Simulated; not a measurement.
# ZnB6: one candidate of a structure search

Where does this trial cell of ZnB6 go when cell and atoms are let free?

Method: DFT PBE, scalar-relativistic, plane waves, PAW.

### 1 The starting structure

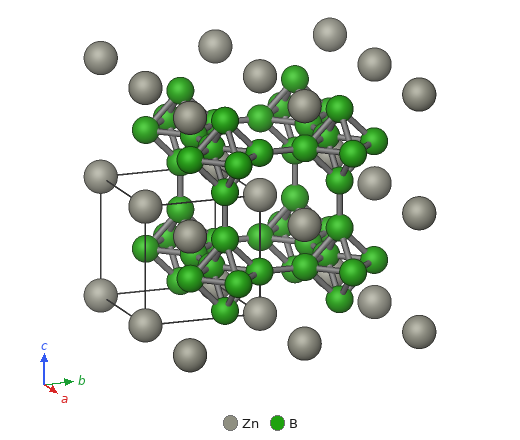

The starting structure, seen slightly off an axis (zinc grey, boron green). 2×2×2 cells are drawn. Atoms on the faces are drawn again on the opposite ones.

As a file:

```
Zn B
1.0
     3.86228    0.00000    0.00000
     0.00000    3.86228    0.00000
     0.00000    0.00000    3.86228
Zn B
1 6
Cartesian
  0.0000 0.0000 0.0000
  0.7675 1.9311 1.9311
  1.9311 3.0947 1.9311
  1.9311 0.7675 1.9311
  3.0947 1.9311 1.9311
  1.9311 1.9311 0.7675
  1.9311 1.9311 3.0947
```

Recipe of the guess: species swapped into a database cell of DyB6 (Pm-3m, No. 221), with Zn on the Dy sites. The dimensions are guesses.

### 2 A first look at the guess

input.yaml

```yaml
crystal:
  lattice:
    - [3.86228487, 0.0, 0.0]
    - [0.0, 3.86228487, 0.0]
    - [0.0, 0.0, 3.86228487]
  atoms:
    - { symbol: Zn, position: [0.0, 0.0, 0.0] }
    - { symbol: B, position: [0.19872934, 0.5, 0.5] }
    - { symbol: B, position: [0.5, 0.80127066, 0.5] }
    - { symbol: B, position: [0.5, 0.19872934, 0.5] }
    - { symbol: B, position: [0.80127066, 0.5, 0.5] }
    - { symbol: B, position: [0.5, 0.5, 0.19872934] }
    - { symbol: B, position: [0.5, 0.5, 0.80127066] }
basis:
  ecutwfc: 420
kpoints:
  mp_grid: { grid: [4, 4, 4] }
hamiltonian:
  xc: pbe
scf:
  occupations: { method: gaussian, width: 0.1 }
  lower_state_search: "off"
output:
  forces: true
  stress: true
  eigenvalues: true
```

On the command line:

```sh
> dft run input.yaml --threads 1 --pin off --max-ram 2048MiB --backend cpu --events-out ev --progress --plain --runs-dir out
```

The program printed, shortened:

```text
[...]
SCF converged after 7 iterations
Free energy (F): -4250.611106 eV
[...]
E sigma→0 (E₀):  -4250.607968 eV
Entropy (-TS):   -0.006276 eV (-0.897 meV/atom)
Fermi energy:    9.626675 eV
[...]
--- Forces (eV/Å), atoms counted from 1 ---
  atom   1  Zn    -0.00000000    -0.00000000     0.00000000
  atom   2  B     -0.74270023    -0.00000000     0.00000000
  atom   3  B     -0.00000000     0.74270023     0.00000000
  atom   4  B      0.00000000    -0.74270023     0.00000000
  atom   5  B      0.74270023     0.00000000     0.00000000
  atom   6  B     -0.00000000     0.00000000    -0.74270023
  atom   7  B      0.00000000     0.00000000     0.74270023
[...]
--- Stress (GPa, compression-positive) ---
       41.226157       0.000000       0.000000
       -0.000000      41.226157       0.000000
        0.000000       0.000000      41.226157
  P = ⅓ Tr σ = 41.2262 GPa (412.262 kbar)
--- Band table (eV; the first three rows and the last of 10) ---
  k-point 0: bands = ["-6.4981", "0.8579", "1.7740", "1.7740", "2.0381", "2.0381", "2.0381", "2.0537", "2.0537", "2.0537", "4.5038", "4.5038", "9.6628", "9.6628", "9.6628", "10.5330", "12.7193", "12.7193", "12.7193", "15.1512"]
[...]
```

Wall time 1.1 s (1 thread of Arm Neoverse V1, shared host); peak memory 0.29 GiB.

From the probe: pressure 41.2 GPa, largest force 0.74 eV/Å, gap on this mesh none (metal). A guess like this is first relaxed loosely on the coarse mesh.

### 3 Rough relaxation on the coarse mesh

input.yaml, as its differences from that of step 2:

```diff
@@ -26 +26,6 @@
   eigenvalues: true
+relax:
+  adjacent_minimum: "off"
+  f_tol: 0.04
+  max_steps: 70
+  cell: { stress_tol: 0.4 }
```

On the command line:

```sh
> dft run input.yaml --threads 1 --pin off --max-ram 2048MiB --backend cpu --events-out ev --progress --plain --runs-dir out
```

The program printed:

```text
Warning: RAYON_NUM_THREADS=1 ignored (pool sized by the plan → 1); use --threads N
Engine: dft, aarch64-unknown-linux-gnu
Pseudopotentials: kind: paw
Pseudopotential: Zn, paw, valence charge 12, recommended cutoff 420 eV (normal), Zn.paw
Pseudopotential: B, paw, valence charge 3, recommended cutoff 420 eV (normal), B.paw
Functional definition: PBE
  parameter kappa = 0.804
  parameter beta = 0.06672455060314922
  exchange = pbe_x(kappa = kappa, mu = beta*pi^2/3)
  correlation = pbe_c(beta = beta)
Crystal: 7 atoms, lattice volume = 57.615 Å³
Basis set: ecut = 420 eV, 1141 PW (Γ), exchange–correlation on 54×54×54 points (8 copies of the dense FFT grid, shifted against one another)
Bands: 22, of which v1, the nominal top of the filled ones, is band 15 counted from 1 (14 counted from 0)
Symmetry: 48 space group operations
Space group: Pm-3m (ITA 221), of the structure as read, at distance tolerance 3.9e-5 Å
k-points: 10 of 64
Non-local potential: Zn, projectors of the file, l = 0: 2, l = 1: 2, l = 2: 3, l = 3: 1
Non-local potential: B, projectors of the file, l = 0: 2, l = 1: 2, l = 2: 1
PAW form: soft (Blöchl's): semilocal exchange-correlation on the pseudo side does not see the compensation charge
PAW one-centre angular grid: Zn, 590 points (default); XC on 64 Gauss nodes
PAW one-centre angular grid: B, 110 points (default); XC on 64 Gauss nodes
Initial density: superposition of atomic densities (neutral atoms: chi_scale 0, normalization atom), corrected by the library's trained network
Initial wavefunctions: pseudopotential atomic-orbital guess
Functional: x = pbe(κ = 0.804, μ = 0.2195149727645171), c = pbe(β = 0.06672455060314922)
SCF iter   1: F=—  HF=-4250.637047 eV  |F-HF|=—  |Δ(HF+E_count)|=         —  Δρ=7.25e-3  dr2=8.14e-2  ethr=1.77e-3  ⟨swp⟩=5.7  Hψ=1125  notcnv=0  defer=6
preconditioner: auto → Resta (q_TF=auto, 2.447 Å⁻¹)  ε∞=6.2  [insulator: Δε(μ)=0.153 eV  Ē_g=11.785 eV  σ=0.100 eV  W_gap=0.64  n_scr=18 (ndim 8)  ℏωp=26.8 eV  f_vac=0.000  D(μ)=1.45/eV (n_scr^D=6)  ε∞_Penn≈6.2]
SCF iter   2: F=—  HF=-4250.616979 eV  |F-HF|=—  |Δ(HF+E_count)|=   2.01e-2  Δρ=4.11e-3  dr2=1.76e-2  ethr=2.71e-4  ⟨swp⟩=1.1  Hψ=301  notcnv=0  defer=12
SCF iter   3: F=—  HF=-4250.612596 eV  |F-HF|=—  |Δ(HF+E_count)|=   4.38e-3  Δρ=2.15e-3  dr2=2.56e-3  ethr=5.87e-5  ⟨swp⟩=2.1  Hψ=322  notcnv=0  defer=12
SCF iter   4: F=—  HF=-4250.611070 eV  |F-HF|=—  |Δ(HF+E_count)|=   1.53e-3  Δρ=6.08e-4  dr2=1.87e-4  ethr=8.54e-6  ⟨swp⟩=2.0  Hψ=302  notcnv=0  defer=12
SCF iter   5: F=—  HF=-4250.611096 eV  |F-HF|=—  |Δ(HF+E_count)|=   2.58e-5  Δρ=1.22e-4  dr2=1.37e-5  ethr=6.24e-7  ⟨swp⟩=2.0  Hψ=354  notcnv=0  defer=12
SCF iter   6: F=—  HF=-4250.611105 eV  |F-HF|=—  |Δ(HF+E_count)|=   9.54e-6  Δρ=3.10e-5  dr2=4.99e-7  ethr=4.56e-8  ⟨swp⟩=2.7  Hψ=327  notcnv=0  defer=12
SCF iter   7: F=-4250.611106 eV  HF=-4250.611106 eV  |F-HF|=2.56e-8  |Δ(HF+E_count)|=   2.61e-7  Δρ=6.59e-6  dr2=1.94e-8  ethr=3.33e-10  ⟨swp⟩=9.5  Hψ=1185  notcnv=0
SCF 1 converged in 7 iterations: F = -4250.611106 eV  dr2 = 1.94e-8
relax step   1: F+E_penalty+E_count = -4250.61110572 eV  Δ(F+E_penalty+E_count) = +0.000e0 eV  max|allowed force component| = 7.427e-1 eV/Å  Δτ_max = 0.0000 Å  P = +41.226 GPa  Ω = 57.615 Å³  (7 SCF iters, dr2 threshold 1.00e-7 eV, accepted)
Crystal: 7 atoms, lattice volume = 63.814 Å³
Basis set: ecut = 420 eV, 1237 PW (Γ), exchange–correlation on 54×54×54 points (8 copies of the dense FFT grid, shifted against one another)
Initial density: handed on by an earlier stage of this run
Initial wavefunctions: those handed on with the density
iter 1 solved again at ethr=2.87e-3 eV; its pass at ethr=3.10e-3 eV (dr2=8.60e-1 eV) is discarded
SCF iter   1: F=—  HF=-4251.936241 eV  |F-HF|=—  |Δ(HF+E_count)|=         —  Δρ=2.23e-2  dr2=8.64e-1  ethr=2.87e-3  ⟨swp⟩=1.0  Hψ=1412  notcnv=0
preconditioner: auto → Resta (q_TF=auto, 2.406 Å⁻¹)  ε∞=6.1  [insulator: Δε(μ)=0.287 eV  Ē_g=11.294 eV  σ=0.100 eV  W_gap=0.67  n_scr=18 (ndim 8)  ℏωp=25.5 eV  f_vac=0.000  D(μ)=0.96/eV (n_scr^D=6)  ε∞_Penn≈6.1]
SCF iter   2: F=—  HF=-4251.711635 eV  |F-HF|=—  |Δ(HF+E_count)|=   2.25e-1  Δρ=1.12e-2  dr2=2.03e-1  ethr=2.87e-3  ⟨swp⟩=2.0  Hψ=292  notcnv=0
SCF iter   3: F=—  HF=-4251.659205 eV  |F-HF|=—  |Δ(HF+E_count)|=   5.24e-2  Δρ=5.41e-3  dr2=1.13e-2  ethr=6.77e-4  ⟨swp⟩=2.1  Hψ=472  notcnv=0  defer=22
SCF iter   4: F=—  HF=-4251.651175 eV  |F-HF|=—  |Δ(HF+E_count)|=   8.03e-3  Δρ=1.56e-3  dr2=1.44e-3  ethr=3.77e-5  ⟨swp⟩=2.3  Hψ=346  notcnv=0  defer=22
SCF iter   5: F=—  HF=-4251.651930 eV  |F-HF|=—  |Δ(HF+E_count)|=   7.55e-4  Δρ=5.33e-4  dr2=4.38e-4  ethr=4.81e-6  ⟨swp⟩=2.2  Hψ=447  notcnv=0  defer=22
SCF iter   6: F=—  HF=-4251.651821 eV  |F-HF|=—  |Δ(HF+E_count)|=   1.09e-4  Δρ=1.27e-4  dr2=1.34e-5  ethr=1.46e-6  ⟨swp⟩=2.4  Hψ=320  notcnv=0  defer=22
SCF iter   7: F=—  HF=-4251.651834 eV  |F-HF|=—  |Δ(HF+E_count)|=   1.22e-5  Δρ=3.09e-5  dr2=1.06e-6  ethr=4.46e-8  ⟨swp⟩=2.1  Hψ=341  notcnv=0  defer=22
SCF iter   8: F=-4251.651834 eV  HF=-4251.651834 eV  |F-HF|=3.78e-9  |Δ(HF+E_count)|=   3.76e-7  Δρ=5.58e-6  dr2=1.58e-8  ethr=2.33e-9  ⟨swp⟩=9.1  Hψ=1196  notcnv=0
SCF 2 converged in 8 iterations: F = -4251.651834 eV  dr2 = 1.58e-8
relax step   2: F+E_penalty+E_count = -4251.65183394 eV  Δ(F+E_penalty+E_count) = -1.041e0 eV  max|allowed force component| = 1.209e0 eV/Å  Δτ_max = 0.0091 Å  P = +17.741 GPa  Ω = 63.814 Å³  energy of the carried Pulay correction = -1.210e-2 eV  (8 SCF iters, dr2 threshold 7.00e-7 eV, accepted)
Crystal: 7 atoms, lattice volume = 69.023 Å³
Basis set: ecut = 420 eV, 1357 PW (Γ), exchange–correlation on 54×54×54 points (8 copies of the dense FFT grid, shifted against one another)
iter 1 solved again at ethr=1.85e-3 eV; its pass at ethr=3.10e-3 eV (dr2=5.56e-1 eV) is discarded
SCF iter   1: F=—  HF=-4252.168896 eV  |F-HF|=—  |Δ(HF+E_count)|=         —  Δρ=1.64e-2  dr2=5.60e-1  ethr=1.85e-3  ⟨swp⟩=1.0  Hψ=1419  notcnv=0
preconditioner: auto → Resta (q_TF=auto, 2.375 Å⁻¹)  ε∞=6.1  [insulator: Δε(μ)=0.177 eV  Ē_g=10.815 eV  σ=0.100 eV  W_gap=0.64  n_scr=18 (ndim 8)  ℏωp=24.5 eV  f_vac=0.000  D(μ)=1.04/eV (n_scr^D=6)  ε∞_Penn≈6.1]
SCF iter   2: F=—  HF=-4252.022698 eV  |F-HF|=—  |Δ(HF+E_count)|=   1.46e-1  Δρ=7.82e-3  dr2=1.23e-1  ethr=1.85e-3  ⟨swp⟩=2.0  Hψ=292  notcnv=0
SCF iter   3: F=—  HF=-4251.992438 eV  |F-HF|=—  |Δ(HF+E_count)|=   3.03e-2  Δρ=3.63e-3  dr2=5.14e-3  ethr=4.11e-4  ⟨swp⟩=2.0  Hψ=468  notcnv=0  defer=26
SCF iter   4: F=—  HF=-4251.989098 eV  |F-HF|=—  |Δ(HF+E_count)|=   3.34e-3  Δρ=1.12e-3  dr2=8.91e-4  ethr=1.71e-5  ⟨swp⟩=2.5  Hψ=354  notcnv=0  defer=26
SCF iter   5: F=—  HF=-4251.989530 eV  |F-HF|=—  |Δ(HF+E_count)|=   4.32e-4  Δρ=4.69e-4  dr2=3.45e-4  ethr=2.97e-6  ⟨swp⟩=2.0  Hψ=340  notcnv=0  defer=26
SCF iter   6: F=—  HF=-4251.989394 eV  |F-HF|=—  |Δ(HF+E_count)|=   1.37e-4  Δρ=1.35e-4  dr2=2.20e-5  ethr=1.15e-6  ⟨swp⟩=2.3  Hψ=322  notcnv=0  defer=26
SCF iter   7: F=-4251.989397 eV  HF=-4251.989397 eV  |F-HF|=6.11e-8  |Δ(HF+E_count)|=   3.13e-6  Δρ=1.64e-5  dr2=2.08e-7  ethr=2.33e-9  ⟨swp⟩=8.7  Hψ=1446  notcnv=0
SCF 3 converged in 7 iterations: F = -4251.989397 eV  dr2 = 2.08e-7
relax step   3: F+E_penalty+E_count = -4251.98939673 eV  Δ(F+E_penalty+E_count) = -3.376e-1 eV  max|allowed force component| = 3.422e-1 eV/Å  Δτ_max = 0.0053 Å  P = +2.842 GPa  Ω = 69.023 Å³  energy of the carried Pulay correction = -2.136e-2 eV  (7 SCF iters, dr2 threshold 7.00e-7 eV, accepted)
[... 11 lines left out ...]
relax step   4: F+E_penalty+E_count = -4252.00136947 eV  Δ(F+E_penalty+E_count) = -1.197e-2 eV  max|allowed force component| = 7.023e-2 eV/Å  Δτ_max = 0.0027 Å  P = +0.283 GPa  Ω = 70.082 Å³  energy of the carried Pulay correction = -2.315e-2 eV  (7 SCF iters, dr2 threshold 7.00e-7 eV, accepted)
[... 8 lines left out ...]
relax step   5: F+E_penalty+E_count = -4252.00146865 eV  Δ(F+E_penalty+E_count) = -9.918e-5 eV  max|allowed force component| = 5.669e-4 eV/Å  Δτ_max = 0.0008 Å  P = -0.004 GPa  Ω = 70.192 Å³  energy of the carried Pulay correction = -2.334e-2 eV  (4 SCF iters, dr2 threshold 3.08e-7 eV, accepted)
[... 11 lines left out ...]
relax step   6: F+E_penalty+E_count = -4252.04738703 eV  Δ(F+E_penalty+E_count) = -4.592e-2 eV  max|allowed force component| = 1.005e-2 eV/Å  Δτ_max = 0.0000 Å  P = +0.623 GPa  Ω = 70.192 Å³  stress off target by 6.23e-1 GPa  SCF on the basis re-selected at this cell (its energy is not comparable with the rows above)  (6 SCF iters)
[... 10 lines left out ...]
relax step   7: F+E_penalty+E_count = -4252.04752143 eV  Δ(F+E_penalty+E_count) = -1.344e-4 eV  max|allowed force component| = 1.611e-3 eV/Å  Δτ_max = 0.0003 Å  P = +0.039 GPa  Ω = 70.479 Å³  energy of the carried Pulay correction = -4.686e-4 eV  (5 SCF iters, dr2 threshold 7.00e-7 eV, accepted)
iter 1 solved again at ethr=4.26e-8 eV; its pass at ethr=3.10e-3 eV (dr2=1.28e-5 eV) is discarded
SCF iter   1: F=—  HF=-4252.048361 eV  |F-HF|=—  |Δ(HF+E_count)|=         —  Δρ=2.37e-5  dr2=8.16e-8  ethr=4.26e-8  ⟨swp⟩=3.2  Hψ=1641  notcnv=0
preconditioner: auto → Resta (q_TF=auto, 2.366 Å⁻¹)  ε∞=6.1  [insulator: Δε(μ)=0.202 eV  Ē_g=10.692 eV  σ=0.100 eV  W_gap=0.65  n_scr=18 (ndim 8)  ℏωp=24.2 eV  f_vac=0.000  D(μ)=1.03/eV (n_scr^D=6)  ε∞_Penn≈6.1]
SCF iter   2: F=—  HF=-4252.048380 eV  |F-HF|=—  |Δ(HF+E_count)|=   1.90e-5  Δρ=1.70e-5  dr2=6.88e-8  ethr=2.72e-10  ⟨swp⟩=2.0  Hψ=352  notcnv=0
SCF iter   3: F=—  HF=-4252.048380 eV  |F-HF|=—  |Δ(HF+E_count)|=   6.61e-8  Δρ=6.54e-6  dr2=1.14e-8  ethr=2.29e-10  ⟨swp⟩=2.1  Hψ=315  notcnv=0
SCF iter   4: F=-4252.048380 eV  HF=-4252.048380 eV  |F-HF|=1.46e-9  |Δ(HF+E_count)|=   2.34e-8  Δρ=1.08e-6  dr2=9.21e-10  ethr=1.49e-11  ⟨swp⟩=5.4  Hψ=918  notcnv=0
SCF 8 converged in 4 iterations: F = -4252.048380 eV  dr2 = 9.21e-10
relax step   8: F+E_penalty+E_count = -4252.04837976 eV  Δ(F+E_penalty+E_count) = -8.583e-4 eV  max|allowed force component| = 2.013e-3 eV/Å  Δτ_max = 0.0000 Å  P = +0.041 GPa  Ω = 70.479 Å³  stress off target by 4.15e-2 GPa  SCF on the basis re-selected at this cell (its energy is not comparable with the rows above)  (4 SCF iters)
basis re-selected at this cell: Δ(F+E_penalty+E_count) = -8.583e-4 eV, ΔP = +0.003 GPa vs the last step (what re-selecting the basis moved, of the pressure what is left beyond the Pulay correction that the steps carried, after the strain that the cell walked since its last selection, with what the two solves' SCF thresholds leave and, on support functions, any second-order correction that the steps lacked; it is no measure of the basis error at this ecutwfc). This SCF's stress stands 4.15e-2 GPa from its target on what of the cell is left free (relax.cell.stress_tol is 4.00e-1 GPa) and its largest allowed force component is 2.01e-3 eV/Å (relax.f_tol is 4.00e-2 eV/Å): within both
SCF converged after 4 iterations
Free energy (F): -4252.048380 eV
Harris-Foulkes:  -4252.048380 eV  (|F-HF|=1.46e-9)
Internal energy: -4252.043249 eV  (E = F + TS)
E sigma→0 (E₀):  -4252.045814 eV
Entropy (-TS):   -0.005131 eV (-0.733 meV/atom)
Fermi energy:    6.746550 eV
--- Per-component energies (eV) ---
  E_band       = 31.512093
  E_kinetic    = 423.571675
  E_local      = -2045.567048  (includes V_loc(G=0)·N_el)
  E_nonlocal   = 689.885557
  E_hartree    = 831.172360
  E_xc         = -327.099710
  E_vxc        = -276.731082  (∫ρ·V_xc dr)
  E_paw        = -2304.792104  (= ΣΔE_a)
  E_vpaw       = -421.991702  (= ΣTr[D̂ρ^β])
  E_aug_tail   = -0.000394  (compensation charges beyond the density's cutoff)
  E_ewald      = -1519.213586
  E_smearing   = -0.005131  (= −TS)
  E_closure    = 0.000000  (closes the sum)
  Σ components = -4252.048380   (vs F -4252.048380, Δ=0.00e0)
--- Forces (eV/Å), atoms counted from 1 ---
  atom   1  Zn    -0.00000000    -0.00000000     0.00000000
  atom   2  B      0.00201306    -0.00000000    -0.00000000
  atom   3  B     -0.00000000    -0.00201306    -0.00000000
  atom   4  B      0.00000000     0.00201306     0.00000000
  atom   5  B     -0.00201306     0.00000000    -0.00000000
  atom   6  B     -0.00000000    -0.00000000     0.00201306
  atom   7  B      0.00000000     0.00000000    -0.00201306
  max |Σ_I F_I| component: 5.93e-18 eV/Å
--- Stress (GPa, compression-positive) ---
        0.041482       0.000000       0.000000
        0.000000       0.041482      -0.000000
        0.000000      -0.000000       0.041482
  P = ⅓ Tr σ = 0.0415 GPa (0.415 kbar)
--- Band table (eV; the first three rows and the last of 10) ---
  k-point 0: bands = ["-7.3166", "-0.2790", "-0.2790", "-0.1738", "-0.1437", "-0.1437", "-0.1437", "0.5016", "0.5016", "0.5016", "2.2398", "2.2398", "7.3569", "7.3631", "7.3631", "7.3631", "10.1986", "10.1986", "10.1986", "12.0638", "12.0638", "12.0638"]
  k-point 1: bands = ["-7.1369", "-1.6739", "-0.2542", "-0.2542", "-0.2408", "-0.1765", "-0.1382", "0.7750", "0.9123", "0.9123", "2.2761", "3.9817", "5.7957", "5.7957", "6.7756", "7.4006", "9.4039", "11.2531", "11.2531", "12.2343", "13.3624", "13.3624"]
  k-point 2: bands = ["-6.9234", "-2.5553", "-0.3201", "-0.3201", "-0.2023", "-0.1327", "-0.0876", "0.8646", "1.4001", "1.4001", "2.3163", "4.6276", "4.6276", "5.3420", "6.4082", "7.4392", "8.8001", "12.0078", "12.0078", "12.3827", "14.0292", "14.0292"]
  k-point 9: bands = ["-6.3557", "-1.4302", "-1.4302", "-1.4302", "-0.0993", "-0.0993", "0.2654", "0.2654", "0.2654", "2.3977", "2.3977", "2.3977", "5.1429", "6.0663", "6.0663", "6.0663", "13.4424", "14.0154", "14.0154", "14.0154", "15.2339", "15.2339"]
--- Relaxed structure (6 steps of the walk, 6 accepted, 2 SCFs on fresh bases) ---
  F+E_penalty+E_count = -4252.04837976 eV   max|allowed force component| = 2.013e-3 eV/Å   (the final SCF, on the basis selected at the relaxed cell)
  cell:  # Å, volume = 70.4788 Å³
    - [4.130661010758884, -7.693688892421925e-34, 7.141990210435999e-34]
    - [5.105720529651577e-34, 4.130661010758884, -1.2839532962581572e-34]
    - [9.709896802952313e-34, -1.6049416203226964e-34, 4.130661010758884]
  atoms:
    - { symbol: Zn, position: [-9.624522054943274e-20, 3.208174018314453e-20, -9.624522054943286e-20] }
    - { symbol: B, position: [0.1988703196935474, 0.5, 0.5] }
    - { symbol: B, position: [0.5, 0.8011296803064525, 0.5] }
    - { symbol: B, position: [0.5, 0.19887031969354738, 0.5] }
    - { symbol: B, position: [0.8011296803064525, 0.5, 0.5] }
    - { symbol: B, position: [0.5, 0.5, 0.19887031969354738] }
    - { symbol: B, position: [0.5, 0.5, 0.8011296803064525] }
```

Run time: 9.4 s. Hardware: 1 thread of Arm Neoverse V1, shared host; peak memory 0.32 GiB.

Step by step:

| step | E - E(step 1) (eV/cell) | largest force component (eV/Å) | pressure (GPa) | volume (Å³) |
| --- | --- | --- | --- | --- |
| 1 | 0.0000 | 0.7427 | 41.23 | 57.61 |
| 2 | -1.0407 | 1.2089 | 17.74 | 63.81 |
| 3 | -1.3783 | 0.3422 | 2.84 | 69.02 |
| 4 | -1.3903 | 0.0702 | 0.28 | 70.08 |
| 5 | -1.3904 | 0.0006 | 0.00 | 70.19 |
| 6 | -1.4363 | 0.0101 | 0.62 | 70.19 |
| 7 | -1.4364 | 0.0016 | 0.04 | 70.48 |
| 8 | -1.4373 | 0.0020 | 0.04 | 70.48 |

Step 1 is the start. Steps 6, 8 each repeat the geometry before them on a plane-wave basis chosen anew, so the energy can jump there without any move.

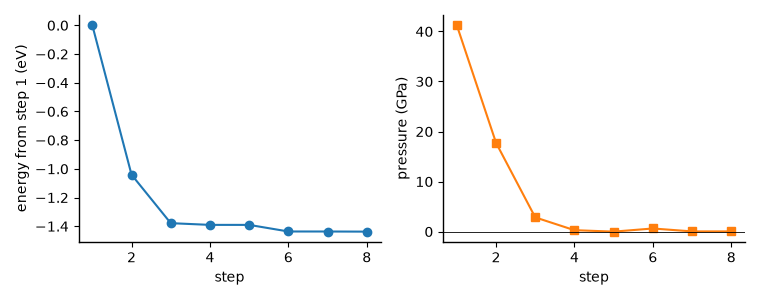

Energy and pressure along the relaxation.

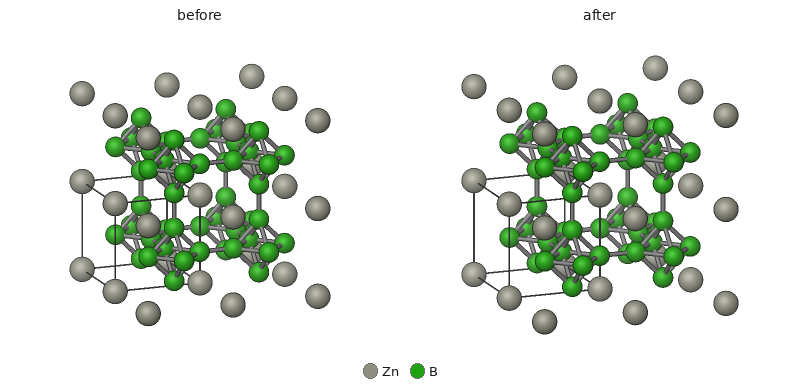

Before and after, at one scale.

|  | before | after | change |
| --- | --- | --- | --- |
| a (Å) | 3.862 | 4.131 | +6.9 % |
| b (Å) | 3.862 | 4.131 | +6.9 % |
| c (Å) | 3.862 | 4.131 | +6.9 % |
| volume (Å³/atom) | 8.23 | 10.07 | +22.3 % |
| shortest distance (Å) | 1.535 | 1.643 | +7.0 % |
| space group (0.01 Å) | Pm-3m | Pm-3m | same |

Forces and stress were held to the start's 48 operations: a distortion of lower symmetry was not tested.

[end of part 1 of 2]
